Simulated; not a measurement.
# Geometry relaxation, with input and output: Sc2BP3

Sc2BP3 (6 atoms in the cell), computed with DFT, PBE, plane waves, PAW, no spin polarisation.

The structure was made by a generator, so it may or may not be a known phase. Figures and captions count atoms from 1; the log counts them from 0 in places.

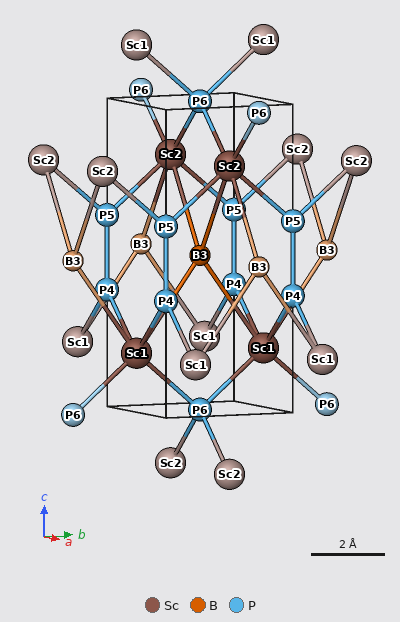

Fig. 1: The input geometry (ball-and-stick view of the cell of the calculation, seen at an oblique angle; neighbours outside the cell are drawn fainter; atoms are numbered from 1 in the order of the input).

The input
```yaml
crystal:
  lattice:
    - [3.8751048258, 0.0, 0.0]
    - [0.0, 3.8751048258, 0.0]
    - [0.0, 0.0, 8.5720417162]
  atoms:
    - { symbol: Sc, position: [0.5, 0.0, 0.1913624273] }
    - { symbol: Sc, position: [0.0, 0.5, 0.8086375727] }
    - { symbol: B, position: [0.5, 0.5, 0.5] }
    - { symbol: P, position: [0.0, 0.0, 0.3789217653] }
    - { symbol: P, position: [0.0, 0.0, 0.6210782347] }
    - { symbol: P, position: [0.5, 0.5, 0.0] }
basis:
  ecutwfc: 420
kpoints:
  mp_grid: { grid: [10, 10, 6] }
hamiltonian:
  xc: pbe
scf:
  occupations: { method: gaussian, width: 0.1 }
  lower_state_search: light
  convergence: { dr2_threshold: 0.0001 }
output:
  forces: true
  eigenvalues: true
  stress: true
relax:
  adjacent_minimum: "off"
  f_tol: 0.01
  max_steps: 80
  cell: { stress_tol: 0.05 }
```

Machine: 1 thread of Intel Xeon (Granite Rapids), 32 GiB of memory available, shared host.

Launched with:
```bash
dft run input.yaml --threads 1 --pin off --max-ram 2560MiB --backend cpu --events-out ev --progress --plain --runs-dir out
```

What the program printed
```
Warning: scf.convergence.dr2_threshold = 1e-4 eV is looser than this run's default, which is 1e-7 eV or tighter. The error in the forces grows as the threshold's square root, so leave the key out unless less accurate forces are enough
Warning: relax.cell: scf.convergence.dr2_threshold = 1e-4 eV is looser than the 6e-10 eV advised for a relaxation that steers and ends on the stress (1e-10 eV for each atom of the cell: 6). What an SCF threshold leaves in a stress goes as its square root, and in the free energy as the threshold itself, and one threshold admits the most on a small cell: of the crystals measured, under no hybrid functional and no lock of the moments, on runs that ended without the residual-converged pass, on stresses that held no estimate of that error, the worst erred by over 100 MPa in a component at 1e-7 eV an atom and by under 5 at 1e-10. Set scf.convergence.dr2_threshold to 6e-10 eV or tighter. The threshold is an SCF's pass mark: one that does not reach it within its budget of iterations ends unconverged, or closes short of it on a stop that the run arms, and scf.convergence.dr2_threshold's page says what that costs each kind of run
The last accepted step is kept in [file] (removed where the run ends without a failure and the disk answers)
Engine: dft, x86_64-unknown-linux-gnu
Pseudopotentials: kind: paw
Pseudopotential: Sc, paw, valence charge 11, recommended cutoff 420 eV (normal), Sc.paw
Pseudopotential: B, paw, valence charge 3, recommended cutoff 420 eV (normal), B.paw
Pseudopotential: P, paw, valence charge 5, recommended cutoff 420 eV (normal), P.paw
Functional definition: PBE
  parameter kappa = 0.804
  parameter beta = 0.06672455060314922
  exchange = pbe_x(kappa = kappa, mu = beta*pi^2/3)
  correlation = pbe_c(beta = beta)
Crystal: 6 atoms, lattice volume = 128.722 Å³
Basis set: ecut = 420 eV, 2541 PW (Γ), exchange–correlation on 54×54×120 points (8 copies of the dense FFT grid, shifted against one another)
Bands: 26, of which v1, the nominal top of the filled ones, is band 20 counted from 1 (19 counted from 0)
Symmetry: 8 space group operations
Space group: P-4m2 (ITA 115), of the structure as read, at distance tolerance 5.0e-5 Å
k-points: 84 of 600 (time reversal used)
Non-local potential: Sc, projectors of the file, l = 0: 3, l = 1: 2, l = 2: 3, l = 3: 1
Non-local potential: B, projectors of the file, l = 0: 2, l = 1: 2, l = 2: 1
Non-local potential: P, projectors of the file, l = 0: 2, l = 1: 2, l = 2: 2
PAW form: soft (Blöchl's): semilocal exchange-correlation on the pseudo side does not see the compensation charge
PAW one-centre angular grid: Sc, 590 points (default); XC on 64 Gauss nodes
PAW one-centre angular grid: B, 110 points (default); XC on 64 Gauss nodes
PAW one-centre angular grid: P, 110 points (default); XC on 64 Gauss nodes
Initial density: superposition of atomic densities (neutral atoms: chi_scale 0, normalization atom), corrected by the library's trained network
Initial wavefunctions: pseudopotential atomic-orbital guess
Functional: x = pbe(κ = 0.804, μ = 0.2195149727645171), c = pbe(β = 0.06672455060314922)
SCF iter   1: F=—  HF=-6693.737886 eV  |F-HF|=—  |Δ(HF+E_count)|=         —  Δρ=4.99e-3  dr2=3.85e-2  ethr=1.77e-3  ⟨swp⟩=6.6  Hψ=11409  notcnv=0
preconditioner: auto → Kerker (q_TF=auto, 2.245 Å⁻¹)  [metal: Δε(μ)=0.025 eV  Ē_g=5.934 eV  σ=0.100 eV  W_gap=0.14  n_scr=26 (ndim 8)  ℏωp=16.0 eV  f_vac=0.000  D(μ)=3.18/eV (n_scr^D=16)]
SCF iter   2: F=—  HF=-6693.734617 eV  |F-HF|=—  |Δ(HF+E_count)|=   3.27e-3  Δρ=2.76e-3  dr2=1.32e-2  ethr=9.61e-5  ⟨swp⟩=2.0  Hψ=3496  notcnv=0
SCF iter   3: F=—  HF=-6693.733940 eV  |F-HF|=—  |Δ(HF+E_count)|=   6.76e-4  Δρ=5.52e-4  dr2=9.24e-4  ethr=3.30e-5  ⟨swp⟩=2.4  Hψ=2925  notcnv=0
SCF iter   4: F=—  HF=-6693.733864 eV  |F-HF|=—  |Δ(HF+E_count)|=   7.65e-5  Δρ=2.50e-4  dr2=2.61e-4  ethr=2.31e-6  ⟨swp⟩=2.7  Hψ=3745  notcnv=0
iter 5 did not close the SCF: its close was put off for the readings that it lacked (scf_convergence_deferred on its scf_iter line)
SCF iter   5: F=-6693.733843 eV  HF=-6693.733844 eV  |F-HF|=1.69e-6  |Δ(HF+E_count)|=   1.95e-5  Δρ=1.06e-4  dr2=1.66e-5  ethr=6.51e-7  ⟨swp⟩=2.0  Hψ=2774  notcnv=0  defer=1
SCF iter   6: F=-6693.733846 eV  HF=-6693.733848 eV  |F-HF|=1.61e-6  |Δ(HF+E_count)|=   3.33e-6  Δρ=2.52e-5  dr2=3.08e-6  ethr=4.16e-8  ⟨swp⟩=8.1  Hψ=10605  notcnv=0
SCF 1 converged in 6 iterations: F = -6693.733846 eV  dr2 = 3.08e-6
  greatest PAW one-centre occupation: 0.998 electrons in one spin orbital (limit 2), on the Sc atom at site 1 (counted from 0), in its partial waves of l = 0
relax step   1: F+E_penalty+E_count = -6693.73384600 eV  Δ(F+E_penalty+E_count) = +0.000e0 eV  max|allowed force component| = 4.367e-2 eV/Å  Δτ_max = 0.0000 Å  P = -0.068 GPa  Ω = 128.722 Å³  (6 SCF iters, accepted)
Crystal: 6 atoms, lattice volume = 128.820 Å³
Initial density: handed on by an earlier stage of this run
Initial wavefunctions: those handed on with the density
iter 1 solved again at ethr=4.84e-7 eV; its pass at ethr=3.10e-3 eV (dr2=1.94e-4 eV) is discarded
SCF iter   1: F=—  HF=-6693.734233 eV  |F-HF|=—  |Δ(HF+E_count)|=         —  Δρ=2.95e-4  dr2=2.04e-4  ethr=4.84e-7  ⟨swp⟩=3.0  Hψ=13941  notcnv=0
preconditioner: auto → Kerker (q_TF=auto, 2.245 Å⁻¹)  [metal: Δε(μ)=0.030 eV  Ē_g=5.936 eV  σ=0.100 eV  W_gap=0.17  n_scr=26 (ndim 8)  ℏωp=16.0 eV  f_vac=0.000  D(μ)=3.00/eV (n_scr^D=16)]
SCF iter   2: F=-6693.734241 eV  HF=-6693.734256 eV  |F-HF|=1.45e-5  |Δ(HF+E_count)|=   2.24e-5  Δρ=1.49e-4  dr2=4.17e-5  ethr=2.50e-7  ⟨swp⟩=6.8  Hψ=10833  notcnv=0
SCF 2 converged in 2 iterations: F = -6693.734241 eV  dr2 = 4.17e-5
  greatest PAW one-centre occupation: 0.998 electrons in one spin orbital (limit 2), on the Sc atom at site 0 (counted from 0), in its partial waves of l = 0
relax step   2: F+E_penalty+E_count = -6693.73424136 eV  Δ(F+E_penalty+E_count) = -3.954e-4 eV  max|allowed force component| = 6.632e-3 eV/Å  Δτ_max = 0.0017 Å  P = +0.018 GPa  Ω = 128.820 Å³  energy of the carried Pulay correction = -1.714e-5 eV  (2 SCF iters, accepted)
Initial wavefunctions: pseudopotential atomic-orbital guess (no wavefunctions were taken with the density)
iter 1 solved again at ethr=3.40e-7 eV; its pass at ethr=3.10e-3 eV (dr2=1.36e-4 eV) is discarded
SCF iter   1: F=—  HF=-6693.734217 eV  |F-HF|=—  |Δ(HF+E_count)|=         —  Δρ=1.49e-4  dr2=4.14e-5  ethr=3.40e-7  ⟨swp⟩=4.0  Hψ=17825  notcnv=0
preconditioner: auto → Kerker (q_TF=auto, 2.245 Å⁻¹)  [metal: Δε(μ)=0.030 eV  Ē_g=5.935 eV  σ=0.100 eV  W_gap=0.17  n_scr=26 (ndim 8)  ℏωp=16.0 eV  f_vac=0.000  D(μ)=3.00/eV (n_scr^D=16)]
SCF iter   2: F=-6693.734263 eV  HF=-6693.734267 eV  |F-HF|=3.79e-6  |Δ(HF+E_count)|=   5.01e-5  Δρ=9.33e-5  dr2=1.71e-5  ethr=1.04e-7  ⟨swp⟩=8.8  Hψ=8708  notcnv=0
SCF 3 converged in 2 iterations: F = -6693.734263 eV  dr2 = 1.71e-5
relax step   3: F+E_penalty+E_count = -6693.73426346 eV  Δ(F+E_penalty+E_count) = -2.210e-5 eV  max|allowed force component| = 7.522e-3 eV/Å  Δτ_max = 0.0000 Å  P = +0.018 GPa  Ω = 128.820 Å³  stress off target by 2.19e-2 GPa  SCF on the basis re-selected at this cell (its energy is not comparable with the rows above)  (2 SCF iters)
```

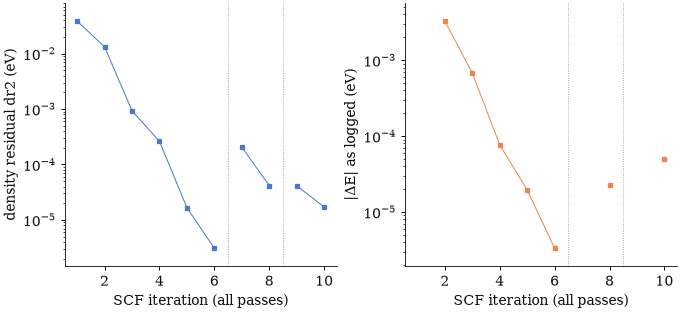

Fig. 2: Convergence of the self-consistent field: density residual dr2 and size of the energy change against the SCF iteration. The dotted lines part the SCF passes of the relaxation: geometry steps, rejected trials and re-solves on a re-selected basis. The passes take 6, 2 and 2 iterations.

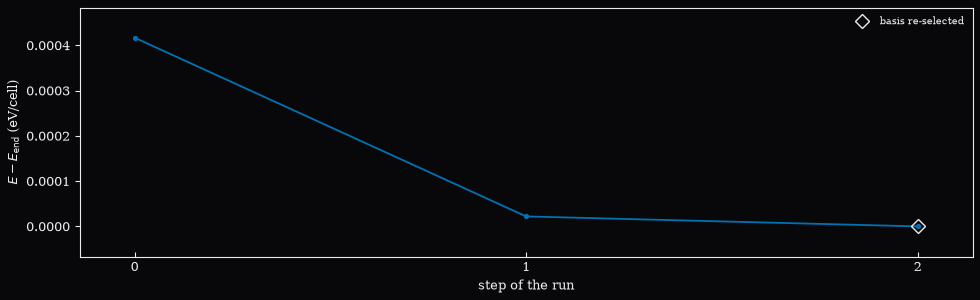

Fig. 3: Progress of the relaxation, step by step (the first geometry is step 0 here and step 1 in the log). Over 1 geometry step the energy falls by 0.4 meV per cell of the calculation. The largest force component goes from 0.044 to 0.0075 eV/Å. Pressure: −0.07 GPa at the start and 0.02 GPa at the end. No atom moves by more than 0.005 Å relative to the cell. A last SCF at the same geometry on a re-selected plane-wave basis shifts the energy by next to nothing (0.0 meV per cell of the calculation).

```
basis re-selected at this cell: Δ(F+E_penalty+E_count) = -2.210e-5 eV, ΔP = +0.001 GPa vs the last step (what re-selecting the basis moved, of the pressure what is left beyond the Pulay correction that the steps carried, after the strain that the cell walked since its last selection, with what the two solves' SCF thresholds leave and, on support functions, any second-order correction that the steps lacked; it is no measure of the basis error at this ecutwfc). This SCF's stress stands 2.19e-2 GPa from its target on what of the cell is left free (relax.cell.stress_tol is 5.00e-2 GPa) and its largest allowed force component is 7.52e-3 eV/Å (relax.f_tol is 1.00e-2 eV/Å): within both
SCF converged after 2 iterations
Free energy (F): -6693.734263 eV
Harris-Foulkes:  -6693.734267 eV  (|F-HF|=3.79e-6)
Internal energy: -6693.719269 eV  (E = F + TS)
E sigma→0 (E₀):  -6693.726766 eV
Entropy (-TS):   -0.014995 eV (-2.499 meV/atom)
Fermi energy:    6.542815 eV
--- Per-component energies (eV) ---
  E_band       = -380.012141
  E_kinetic    = 766.790151
  E_local      = -2314.286043  (includes V_loc(G=0)·N_el)
  E_nonlocal   = 283.317519
  E_hartree    = 807.218868
  E_xc         = -421.413656
  E_vxc        = -473.518291  (∫ρ·V_xc dr)
  E_paw        = -3697.146372  (= ΣΔE_a)
  E_vpaw       = -256.752560  (= ΣTr[D̂ρ^β])
  E_aug_tail   = 0.000031  (compensation charges beyond the density's cutoff)
  E_ewald      = -2118.199767
  E_smearing   = -0.014995  (= −TS)
  E_closure    = 0.000000  (closes the sum)
  Σ components = -6693.734263   (vs F -6693.734263, Δ=0.00e0)
--- Forces (eV/Å), atoms counted from 1 ---
  atom   1  Sc     0.00000000     0.00000000    -0.00752205
  atom   2  Sc     0.00000000     0.00000000     0.00752205
  atom   3  B     -0.00000000     0.00000000     0.00000000
  atom   4  P      0.00000000     0.00000000     0.00176595
  atom   5  P      0.00000000     0.00000000    -0.00176595
  atom   6  P      0.00000000     0.00000000     0.00000000
  max |Σ_I F_I| component: 6.57e-16 eV/Å
--- Stress (GPa, compression-positive) ---
        0.016520       0.000000      -0.000000
        0.000000       0.016520       0.000000
       -0.000000       0.000000       0.021901
  P = ⅓ Tr σ = 0.0183 GPa (0.183 kbar)
--- Band table (eV; the first three rows and the last of 84) ---
  k-point 0: bands = ["-42.9463", "-42.9451", "-21.6785", "-21.6785", "-21.5655", "-21.5433", "-21.5404", "-21.5404", "-6.1604", "-3.0609", "-2.1545", "2.0380", "2.4417", "3.6846", "3.6846", "3.7188", "5.4534", "5.4534", "5.9065", "6.3442", "6.3442", "7.2952", "8.4961", "8.5287", "8.7974", "9.0082"]
  k-point 1: bands = ["-42.9463", "-42.9451", "-21.6785", "-21.6785", "-21.5653", "-21.5434", "-21.5404", "-21.5404", "-6.1573", "-3.1151", "-2.0813", "2.0094", "2.3652", "3.6894", "3.6894", "3.8480", "5.3995", "5.3995", "5.8663", "6.4298", "6.4298", "7.2708", "8.3312", "8.6107", "8.8011", "9.0040"]
  k-point 2: bands = ["-42.9462", "-42.9451", "-21.6785", "-21.6785", "-21.5650", "-21.5438", "-21.5404", "-21.5404", "-6.1510", "-3.2065", "-1.9501", "1.9216", "2.2756", "3.6992", "3.6992", "4.0788", "5.3092", "5.3092", "5.7884", "6.5896", "6.5896", "7.2208", "8.1486", "8.5633", "8.8088", "8.9953"]
  k-point 83: bands = ["-42.9412", "-42.9412", "-21.7248", "-21.7199", "-21.5878", "-21.5740", "-21.5409", "-21.5409", "-5.2562", "-2.2279", "-1.2525", "1.5499", "1.8529", "1.8529", "2.9420", "3.7230", "3.7230", "5.0369", "5.8431", "5.8431", "6.1107", "6.9608", "8.2296", "8.2296", "9.1098", "9.1098"]
--- Relaxed structure (2 steps of the walk, 2 accepted, 1 SCFs on fresh bases) ---
  F+E_penalty+E_count = -6693.73426346 eV   max|allowed force component| = 7.522e-3 eV/Å   (the final SCF, on the basis selected at the relaxed cell)
  cell:  # Å, volume = 128.8203 Å³
    - [3.881900742145073, 0.0, -8.868662522777541e-34]
    - [0.0, 3.881900742145073, 0.0]
    - [-1.9618190611515667e-33, 0.0, 8.54860735735956]
  atoms:
    - { symbol: Sc, position: [0.5000000000000001, 0.0, 0.19156350359219732] }
    - { symbol: Sc, position: [-1.5531272950706867e-35, 0.5000000000000001, 0.8084364964078028] }
    - { symbol: B, position: [0.5000000000000001, 0.5000000000000001, 0.5000000000000001] }
    - { symbol: P, position: [-1.5531272950706846e-35, 0.0, 0.3787885114694744] }
    - { symbol: P, position: [-1.2114392901551343e-34, 0.0, 0.6212114885305257] }
    - { symbol: P, position: [0.5000000000000001, 0.5000000000000001, -4.21604019353798e-21] }
```

Trajectory as extended XYZ (Å, eV, eV/Å), 3 frames, from step=1 to step=3
```
6
Lattice="3.8751 0.0000 0.0000 0.0000 3.8751 0.0000 0.0000 0.0000 8.5720" Properties=species:S:1:pos:R:3:forces:R:3 step=1 energy=-6693.73385 pressure_GPa=-0.07
Sc    1.9376    0.0000    1.6404    0.0000   0.0000   0.0232
Sc    0.0000    1.9376    6.9317    0.0000   0.0000  -0.0232
B     1.9376    1.9376    4.2860    0.0000   0.0000   0.0000
P     0.0000    0.0000    3.2481    0.0000   0.0000   0.0437
P     0.0000    0.0000    5.3239    0.0000   0.0000  -0.0437
P     1.9376    1.9376    0.0000    0.0000   0.0000   0.0000
6
Lattice="3.8819 0.0000 0.0000 0.0000 3.8819 0.0000 0.0000 0.0000 8.5486" Properties=species:S:1:pos:R:3:forces:R:3 step=2 energy=-6693.73424 pressure_GPa=0.02
Sc    1.9409    0.0000    1.6376    0.0000   0.0000  -0.0066
Sc    0.0000    1.9409    6.9110    0.0000   0.0000   0.0066
B     1.9409    1.9409    4.2743    0.0000   0.0000   0.0000
P     0.0000    0.0000    3.2381    0.0000   0.0000   0.0025
P     0.0000    0.0000    5.3105    0.0000   0.0000  -0.0025
P     1.9409    1.9409    0.0000    0.0000   0.0000   0.0000
6
Lattice="3.8819 0.0000 0.0000 0.0000 3.8819 0.0000 0.0000 0.0000 8.5486" Properties=species:S:1:pos:R:3:forces:R:3 step=3 energy=-6693.73426 pressure_GPa=0.02
Sc    1.9409    0.0000    1.6376    0.0000   0.0000  -0.0075
Sc    0.0000    1.9409    6.9110    0.0000   0.0000   0.0075
B     1.9409    1.9409    4.2743    0.0000   0.0000   0.0000
P     0.0000    0.0000    3.2381    0.0000   0.0000   0.0018
P     0.0000    0.0000    5.3105    0.0000   0.0000  -0.0018
P     1.9409    1.9409    0.0000    0.0000   0.0000   0.0000
```

Results in brief

- outcome: converged
- space group (tolerance 0.01 Å): P-4m2 (115)
- electrons treated: 40
- free energy: −6693.7343 eV
- Fermi energy: 6.543 eV
- gap on the k-point mesh: none (metallic)
- pressure: 0.02 GPa
- final volume: 128.82 Å³
- largest force (length of the vector) at the end: 0.008 eV/Å
- final cell: a = 3.882 Å, b = 3.882 Å, c = 8.549 Å, α = 90.00°, β = 90.00°, γ = 90.00°
- wall time: 37 s
- peak memory: 0.58 GiB

Notes

Settings chosen away from the usual ones: scf.lower_state_search set to light; scf.convergence.dr2_threshold set to 0.0001. These settings are looser than, or depart from, a standard set-up, so the numbers are not reference values for this system. The program warns: the SCF threshold is loose for the printed forces; the SCF threshold is looser than advised for the printed stress.
